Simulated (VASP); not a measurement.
# EuZn2As2: magnetic orders, part 4 of 4

Aim: compare collinear orders of EuZn2As2. The start is a computed cell from the Materials Project.

VASP 6.6.1, plane waves and PAW; the level of theory is named at each step.

Still holding for the runs below: The cell holds one magnetic atom, so no antiferromagnetic order fits into it. The k-mesh is coarse for a metal. DFT+U on an f shell has many metastable occupations, and no search among them was made.

So far. Step 3 (Magnetic order, 10 atoms, start order antiferro …): The largest moment at the end is 6.73 μB, and the moments of the cell sum to 0.00 μB. Step 4 (Spin-orbit coupling, axis [0.0, 0.0, 1.0]): Energy at zero smearing: -26.21316 eV.

### Step 5. Spin-orbit coupling, axis [-1.0, 0.0, 0.0]

Level of this step: PBE, DFT+U (Eu f 6 eV), spin-orbit coupling, spin-polarised from a ferromagnetic start; plane waves and PAW (Eu, Zn, As) (VASP).

Input file INCAR:

```
SYSTEM = EuZn2As2
PREC = Accurate
ENCUT = 420
EDIFF = 1E-07
NELM = 150
ISMEAR = -1
SIGMA = 0.15
LREAL = .FALSE.
ALGO = Normal
GGA = PE
LNONCOLLINEAR = .TRUE.
MAGMOM = 0 0 6.727 0 0 -0.007 0 0 -0.007 0 0 -0.026 0 0 -0.026
NBANDS = 62
GGA_COMPAT = .FALSE.
LASPH = .TRUE.
LSORBIT = .TRUE.
LORBMOM = .TRUE.
ISYM = -1
LDAU = .TRUE.
LDAUTYPE = 2
LDAUL = 3 -1 -1
LDAUU = 6 0 0
LDAUJ = 0 0 0
LDAUPRINT = 1
LMAXMIX = 6
AMIX = 0.2
BMIX = 1E-04
AMIX_MAG = 0.8
BMIX_MAG = 1E-04
LORBIT = 11
LWAVE = .FALSE.
LCHARG = .FALSE.
KPAR = 4
SAXIS = -1 0 0
ISIF = 0
```

Input file POSCAR:

```
EuZn2As2
1.0
    4.2070070711      0.0000000000      0.0000000000
   -2.1035035355      3.6433749974      0.0000000000
    0.0000000000      0.0000000000      7.0875974526
Eu Zn As
1 2 2
Direct
    0.0000000000      0.0000000000      0.0000000000
    0.6666666700      0.3333333300      0.3675067300
    0.3333333300      0.6666666700      0.6324932700
    0.6666666700      0.3333333300      0.7330531300
    0.3333333300      0.6666666700      0.2669468700
```

Input file KPOINTS:

```
Automatic mesh
0
Gamma
8 8 4
0 0 0
```

The projector-augmented-wave data sets are Eu, Zn and As (PBE family, release 64).

On the command line:

```console
$ mpirun -np 4 vasp_ncl
```

The program printed:

```text
[... set-up lines as in an earlier step ...]
 entering main loop
       N       E                     dE             d eps       ncg     rms          rms(c)
DAV:   1     0.406457881314E+03    0.40646E+03   -0.17924E+04 44900   0.470E+03
DAV:   2     0.934439029627E+02   -0.31301E+03   -0.28979E+03 42234   0.640E+02
DAV:   3    -0.678547740257E+01   -0.10023E+03   -0.96376E+02 40714   0.255E+02
DAV:   4    -0.189318851653E+02   -0.12146E+02   -0.12024E+02 51628   0.925E+01
DAV:   5    -0.208468889127E+02   -0.19150E+01   -0.19098E+01 62464   0.316E+01    0.657E+01
DAV:   6    -0.260813873733E+02   -0.52345E+01   -0.68656E+00 55208   0.412E+01    0.348E+01
DAV:   7    -0.262538634095E+02   -0.17248E+00   -0.30389E+00 62800   0.368E+01    0.245E+01
DAV:   8    -0.262169381878E+02    0.36925E-01   -0.56303E-01 57398   0.123E+01    0.162E+01
DAV:   9    -0.262151760048E+02    0.17622E-02   -0.19643E-01 58248   0.900E+00    0.919E+00
DAV:  10    -0.262328879214E+02   -0.17712E-01   -0.10256E-01 53580   0.372E+00    0.401E+00
DAV:  11    -0.262262558523E+02    0.66321E-02   -0.33813E-02 58532   0.363E+00    0.332E+00
DAV:  12    -0.262258701376E+02    0.38571E-03   -0.15497E-02 50512   0.139E+00    0.307E+00
DAV:  13    -0.262256741354E+02    0.19600E-03   -0.80988E-03 55546   0.691E-01    0.171E+00
DAV:  14    -0.262255908808E+02    0.83255E-04   -0.37410E-03 48714   0.581E-01    0.114E+00
DAV:  15    -0.262257047391E+02   -0.11386E-03   -0.15433E-03 53980   0.340E-01    0.463E-01
DAV:  16    -0.262257566377E+02   -0.51899E-04   -0.73985E-04 46000   0.221E-01    0.116E-01
DAV:  17    -0.262257239560E+02    0.32682E-04   -0.44265E-04 51062   0.171E-01    0.895E-02
DAV:  18    -0.262257539200E+02   -0.29964E-04   -0.35839E-04 43450   0.137E-01    0.635E-02
DAV:  19    -0.262257445140E+02    0.94060E-05   -0.52470E-04 43328   0.149E-01    0.424E-02
DAV:  20    -0.262257512885E+02   -0.67746E-05   -0.45841E-04 39620   0.129E-01    0.478E-02
DAV:  21    -0.262257350967E+02    0.16192E-04   -0.21497E-04 43822   0.105E-01    0.367E-02
DAV:  22    -0.262257348987E+02    0.19803E-06   -0.76791E-05 44338   0.627E-02    0.452E-02
DAV:  23    -0.262257394075E+02   -0.45088E-05   -0.49921E-05 55620   0.463E-02    0.637E-02
DAV:  24    -0.262257396725E+02   -0.26507E-06   -0.10345E-05 42818   0.238E-02    0.588E-02
DAV:  25    -0.262257413667E+02   -0.16941E-05   -0.14368E-05 45426   0.290E-02    0.558E-02
DAV:  26    -0.262257396229E+02    0.17437E-05   -0.18232E-05 38062   0.240E-02    0.572E-02
DAV:  27    -0.262257395142E+02    0.10875E-06   -0.72321E-06 45152   0.187E-02    0.586E-02
DAV:  28    -0.262257397555E+02   -0.24135E-06   -0.49109E-06 39392   0.133E-02    0.603E-02
DAV:  29    -0.262257396856E+02    0.69964E-07   -0.50602E-06 43460   0.145E-02    0.647E-02
DAV:  30    -0.262257394987E+02    0.18686E-06   -0.25514E-06 38576   0.101E-02    0.684E-02
DAV:  31    -0.262257395637E+02   -0.64955E-07   -0.12213E-06 40798   0.923E-03    0.735E-02
DAV:  32    -0.262257395614E+02    0.22601E-08   -0.43413E-07 33984   0.620E-03
   1 F= -.26225740E+02 E0= -.26213228E+02  d E =-.250239E-01  mag=     0.0048     0.0006     6.9546
```

The job ended after 19 min (4 MPI ranks of AMD EPYC 9R45, shared host; peak memory 6.9 GiB).

From OUTCAR (step 5):

```text
   NELECT =      51.0000    total number of electrons

atom =   1  type =  1  l = 3

 onsite density matrix

spin component  1

  0.9687 -0.0000  0.0005 -0.0012  0.0000 -0.0000 -0.0000     -0.0000  0.0000 -0.0004 -0.0001 -0.0000  0.0014  0.0000
 -0.0000  0.9704 -0.0000  0.0000  0.0033  0.0000  0.0000     -0.0000 -0.0000  0.0000  0.0000  0.0017  0.0000  0.0011
  0.0005 -0.0000  0.9708  0.0000 -0.0000  0.0034 -0.0000      0.0004 -0.0000  0.0000  0.0022  0.0000  0.0016  0.0000
 -0.0012  0.0000  0.0000  0.9739 -0.0000  0.0010  0.0000      0.0001 -0.0000 -0.0022 -0.0000 -0.0000  0.0004 -0.0000
  0.0000  0.0033 -0.0000 -0.0000  0.9693 -0.0000  0.0005      0.0000 -0.0017 -0.0000  0.0000 -0.0000 -0.0000 -0.0002
 -0.0000  0.0000  0.0034  0.0010 -0.0000  0.9704 -0.0000     -0.0014 -0.0000 -0.0016 -0.0004  0.0000  0.0000 -0.0000
 -0.0000  0.0000 -0.0000  0.0000  0.0005 -0.0000  0.9726     -0.0000 -0.0011 -0.0000  0.0000  0.0002  0.0000 -0.0000

spin component  2

  0.0003 -0.0195 -0.0000  0.0000 -0.0000  0.0000  0.0000     -0.0000  0.0000 -0.0000  0.0000  0.0013 -0.0000 -0.0533
  0.0239  0.0003 -0.0264  0.0001 -0.0000 -0.0002 -0.0000     -0.0000 -0.0000 -0.0002  0.0027 -0.0000 -0.0356 -0.0000
 -0.0000  0.0299  0.0003 -0.0000  0.0002 -0.0000 -0.0000      0.0000 -0.0002 -0.0000 -0.0000 -0.0200 -0.0000 -0.0016
  0.0000  0.0002  0.0000  0.0003  0.0442  0.0000  0.0002      0.0000  0.0029  0.0000 -0.0000  0.0000 -0.0000 -0.0000
 -0.0000  0.0000  0.0002 -0.0427  0.0003  0.0296  0.0000      0.0015  0.0000  0.0156 -0.0000 -0.0000  0.0002 -0.0000
  0.0000 -0.0002  0.0000  0.0000 -0.0261  0.0003  0.0240      0.0000  0.0356  0.0000 -0.0000  0.0002 -0.0000  0.0000
 -0.0000  0.0000 -0.0001 -0.0001 -0.0000 -0.0194  0.0003      0.0529  0.0000 -0.0013 -0.0001 -0.0000 -0.0000 -0.0000

spin component  3

  0.0003  0.0239 -0.0000  0.0000 -0.0000  0.0000 -0.0000      0.0000  0.0000 -0.0000 -0.0000 -0.0015 -0.0000 -0.0529
 -0.0195  0.0003  0.0299  0.0002  0.0000 -0.0002  0.0000     -0.0000  0.0000  0.0002 -0.0029 -0.0000 -0.0356 -0.0000
 -0.0000 -0.0264  0.0003  0.0000  0.0002  0.0000 -0.0001      0.0000  0.0002  0.0000 -0.0000 -0.0156 -0.0000  0.0013
  0.0000  0.0001 -0.0000  0.0003 -0.0427  0.0000 -0.0001     -0.0000 -0.0027  0.0000  0.0000  0.0000  0.0000  0.0001
 -0.0000 -0.0000  0.0002  0.0442  0.0003 -0.0261 -0.0000     -0.0013  0.0000  0.0200 -0.0000  0.0000 -0.0002  0.0000
  0.0000 -0.0002 -0.0000  0.0000  0.0296  0.0003 -0.0194      0.0000  0.0356  0.0000  0.0000 -0.0002  0.0000  0.0000
  0.0000 -0.0000 -0.0000  0.0002  0.0000  0.0240  0.0003      0.0533  0.0000  0.0016  0.0000  0.0000 -0.0000  0.0000

spin component  4

  0.0045  0.0000 -0.0005  0.0009 -0.0000  0.0000 -0.0000      0.0000 -0.0000  0.0000  0.0001 -0.0000 -0.0007 -0.0000
  0.0000  0.0049  0.0000 -0.0000 -0.0004 -0.0000  0.0000      0.0000 -0.0000 -0.0000 -0.0000 -0.0008 -0.0000 -0.0006
 -0.0005  0.0000  0.0024  0.0000  0.0000 -0.0004  0.0000     -0.0000  0.0000  0.0000 -0.0010 -0.0000 -0.0006 -0.0000
  0.0009 -0.0000  0.0000  0.0030  0.0000 -0.0011 -0.0000     -0.0001  0.0000  0.0010  0.0000  0.0000 -0.0000  0.0000
 -0.0000 -0.0004  0.0000  0.0000  0.0041  0.0000 -0.0005      0.0000  0.0008  0.0000 -0.0000 -0.0000  0.0000 -0.0000
  0.0000 -0.0000 -0.0004 -0.0011  0.0000  0.0049  0.0000      0.0007  0.0000  0.0006  0.0000 -0.0000  0.0000  0.0000
 -0.0000  0.0000  0.0000 -0.0000 -0.0005  0.0000  0.0039      0.0000  0.0006  0.0000 -0.0000  0.0000 -0.0000 -0.0000

 occupancies and eigenvectors

  o =  0.0002  v = -0.0002  0.0131  0.0000  0.0003  0.0331  0.0000 -0.0054  0.6684 -0.0000 -0.0000 -0.7266 -0.0000 -0.0008 -0.0001      0.0000  0.0041  0.0000  0.0000  0.0042  0.0000  0.0366  0.1015 -0.0000  0.0061 -0.1106 -0.0000  0.0016  0.0000
  o =  0.0007  v =  0.0544  0.0000 -0.0011  0.0002  0.0000 -0.0002 -0.0000 -0.0000  0.0067 -0.0001 -0.0000  0.0051 -0.0000 -0.0005      0.0000  0.0000 -0.0000  0.0003  0.0000  0.0200 -0.0003  0.0001  0.0010 -0.0001 -0.0000  0.0048  0.0000  0.9983
[...]
o =  0.9772  v = -0.0002  0.6199  0.0001 -0.0004  0.4284  0.0000  0.0550 -0.0463  0.0002  0.0145  0.0193  0.0002 -0.0129 -0.0000      0.0000 -0.0719  0.0002  0.0002  0.1798 -0.0000  0.6233  0.0039  0.0000  0.0068  0.0064  0.0001 -0.0122  0.0002
  o =  0.9780  v =  0.2148 -0.0003  0.1132 -0.6751 -0.0001 -0.0997  0.0000  0.0001 -0.0128  0.0000 -0.0002  0.0354 -0.0000  0.0013      0.0000 -0.0001  0.5435  0.0865 -0.0001  0.4127 -0.0003  0.0000 -0.0165  0.0002 -0.0000  0.0067  0.0001 -0.0199

 E-fermi :   3.6616

 k-point     1 :       0.0000    0.0000    0.0000
  band No.  band energies     occupation
    ...
     45       2.5170      0.99951
     46       3.2250      0.94837
     47       3.3011      0.91709
     48       3.4830      0.76684
     49       3.6093      0.58624
     50       3.7089      0.42180
     51       3.7453      0.36404
     52       3.7499      0.35691
     53       3.9621      0.11886
     54       4.1909      0.02851
    ...

 k-point     2 :       0.1250   -0.0000    0.0000
  band No.  band energies     occupation
    ...
     47       2.7183      0.99815
     48       2.9610      0.99072
     49       3.1088      0.97553
     50       3.2918      0.92167
     51       3.3322      0.89985
     52       4.6138      0.00175
     53       4.6792      0.00113
     54       4.7812      0.00057
     55       5.1025      0.00007
     56       5.6366      0.00000
    ...

 POSITION                                       TOTAL-FORCE (eV/Angst)
 -----------------------------------------------------------------------------------
      0.00000      0.00000      0.00000         0.000006     -0.000005     -0.000023
      2.10350      1.21446      2.60474        -0.000016     -0.000038      0.003370
     -0.00000      2.42892      4.48286         0.000014      0.000041     -0.003350
      2.10350      1.21446      5.19559        -0.000001      0.000120      0.077780
     -0.00000      2.42892      1.89201        -0.000003     -0.000119     -0.077778
 -----------------------------------------------------------------------------------
    total drift:                                0.000006     -0.000006      0.000005

  FREE ENERGIE OF THE ION-ELECTRON SYSTEM (eV)
  ---------------------------------------------------
  free  energy   TOTEN  =       -26.2257395614 eV

  energy  without entropy=      -26.2007156439  energy(sigma->0) =      -26.21322760

 orbital moment (x)

 # of ion     p       d       f       tot
 ------------------------------------------------
  1         0.012   0.003   0.015   0.031
  2        -0.000   0.000   0.000  -0.000
  3        -0.000   0.000   0.000  -0.000
  4         0.000   0.000   0.000   0.000
  5         0.000   0.000   0.000   0.000
 ------------------------------------------------
            0.013   0.004   0.015   0.031

 orbital moment (y)

 # of ion     p       d       f       tot
 ------------------------------------------------
  1         0.000   0.000   0.000   0.000
  2        -0.000   0.000   0.000  -0.000
  3         0.000   0.000   0.000   0.000
  4         0.000   0.000   0.000   0.000
  5        -0.000   0.000   0.000  -0.000
 ------------------------------------------------
            0.000   0.000   0.000   0.000

 orbital moment (z)

 # of ion     p       d       f       tot
 ------------------------------------------------
  1         0.000   0.000   0.000   0.000
  2        -0.000   0.000   0.000   0.000
  3         0.000  -0.000   0.000  -0.000
  4        -0.000   0.000   0.000  -0.000
  5         0.000   0.000   0.000   0.000
 ------------------------------------------------
            0.000   0.000   0.000   0.000

 Spin-Orbit-Coupling matrix elements
 Ion:    1  E_soc:     -1.1067272
 Ion:    2  E_soc:     -0.0085828
 Ion:    3  E_soc:     -0.0085829
 Ion:    4  E_soc:     -0.0248972
 Ion:    5  E_soc:     -0.0248972

 magnetization (x)
# of ion       s       p       d       f       tot
--------------------------------------------------
    1       -0.000  -0.000   0.000   0.005   0.005
    2       -0.000   0.000  -0.000   0.000   0.000
    3        0.000  -0.000   0.000   0.000  -0.000
    4       -0.000  -0.000   0.000   0.000  -0.000
    5        0.000   0.000   0.000   0.000   0.000
--------------------------------------------------
tot         -0.000  -0.000   0.000   0.005   0.005

 magnetization (y)
# of ion       s       p       d       f       tot
--------------------------------------------------
    1       -0.000  -0.000   0.000   0.001   0.001
    2       -0.000  -0.000   0.000   0.000  -0.000
    3        0.000   0.000  -0.000   0.000   0.000
    4        0.000   0.000   0.000   0.000   0.000
    5       -0.000   0.000  -0.000   0.000   0.000
--------------------------------------------------
tot          0.000  -0.000   0.000   0.001   0.001

[... 7 parts as in an earlier step ...]

[... 7 further parts left out ...]
```

Numbers from this step:

| Property | Result |
| --- | --- |
| moment of the cell, from the last line of the log | 0.0048, 6.00e-4, 6.955 μB |

Orbital moment by atom:

```csv
atom,x (μB),y (μB),z (μB),size
Eu1,0.0310,0.0000,0.0000,0.0310
Zn2,0.0000,0.0000,0.0000,0.0000
Zn3,0.0000,0.0000,0.0000,0.0000
As4,0.0000,0.0000,0.0000,0.0000
As5,0.0000,0.0000,0.0000,0.0000
```

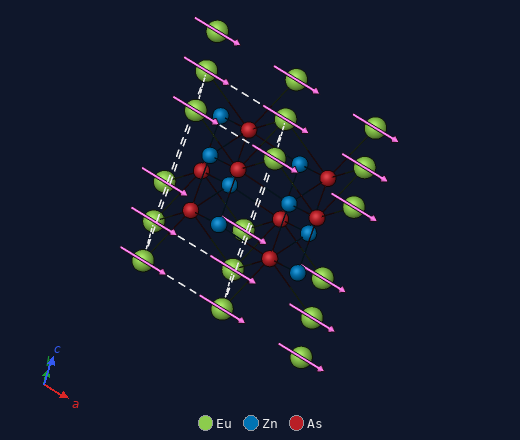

Orbital moment as arrows, the longest 0.031 μB. Bonds to atoms that aren't drawn are left out. 2×2×1 cells are drawn. Some periodic images of atoms are drawn too.

On-site spin-orbit energy by atom:

```csv
atom,on-site spin-orbit energy (eV)
Eu1,-1.11
Zn2,-0.01
Zn3,-0.01
As4,-0.02
As5,-0.02
```

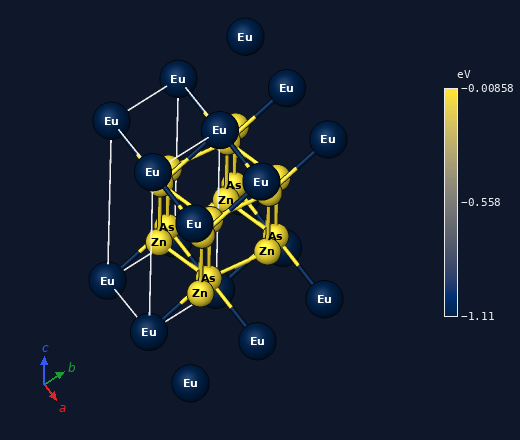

Atoms coloured by on-site spin-orbit energy. Bonds to atoms that aren't drawn are left out. 2×2×1 cells are drawn. Some periodic images of atoms are drawn too.

Force by atom:

```csv
atom,x (eV/Å),y (eV/Å),z (eV/Å),size
Eu1,0.0000,0.0000,0.0000,0.0000
Zn2,0.0000,0.0000,0.0034,0.0034
Zn3,0.0000,0.0000,-0.0034,0.0034
As4,0.0000,0.0001,0.0778,0.0778
As5,0.0000,-0.0001,-0.0778,0.0778
```

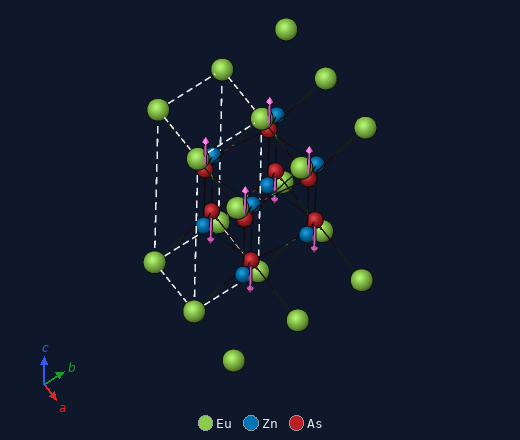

Force as arrows, the longest 0.0778 eV/Å. Bonds to atoms that aren't drawn are left out. 2×2×1 cells are drawn. Some periodic images of atoms are drawn too.

Spin moments are printed in the frame of SAXIS, so no table in Cartesian axes is made from them.

Energy at zero smearing: -26.21323 eV.

### Step 6. Summary

This step: collinear magnetic orders, PBE, DFT+U (Eu f 6 eV); plane waves and PAW (VASP 6.6.1).

No new run; the numbers come from the runs before.

Numbers from this step:

| Item | Value |
| --- | --- |
| mean moment in the lowest run | 6.727 μB |

Orders, by row:

```csv
order,signs,energy above the lowest (meV/magnetic atom),total moment (μB),mean moment on carriers (μB),gap on the mesh (eV),"signs at the end, of the atoms given a moment"
ferro,+,0,6.993,6.727,0,+
"antiferro q=(0,1/2,0)",+-,3.55,0,6.727,0.1587,+-
```

Anisotropy, by row:

```csv
axis (Cartesian),energy above the easiest (meV/magnetic atom)
0 0 1,0.065
-1 0 0,0
```

### Step 7. What came out

| Property | Result |
| --- | --- |
| lowest order | fm |
| mean moment in the lowest run | 6.73 μB |
| easy axis | -1 0 0 |

The lowest run started as ferro and holds 6.73 μB on average over the atoms that were given a moment; the next state, from antiferro q=(0,1/2,0), lies 3.5 meV a magnetic atom higher. It ends with the signs + and a net moment of 6.99 μB a cell: all moments parallel. The cell was not relaxed for each state; their pressures run from 2.2 to 2.3 GPa, which can move the order. Only these collinear orders were tried, and their comparison leaves spin-orbit coupling out.

[Lines on the potential files, build, host, timing and source positions are cut from VASP's logs without a mark.]

[Logs are printed without paths, hosts, clocks, repeated set-up lines and the standing remarks that a program may print on its own settings, such as how far it seeks lower states.]

[Hosts, paths, dates, database ids (printed as entryN), source tags and the programs' standing remarks are cut or masked in the printed files.]

[Runs that stopped without an error message from VASP are left out.]

[In band tables of VASP the shares of atoms and orbitals are scaled to a sum of 1 inside the atoms' spheres.]
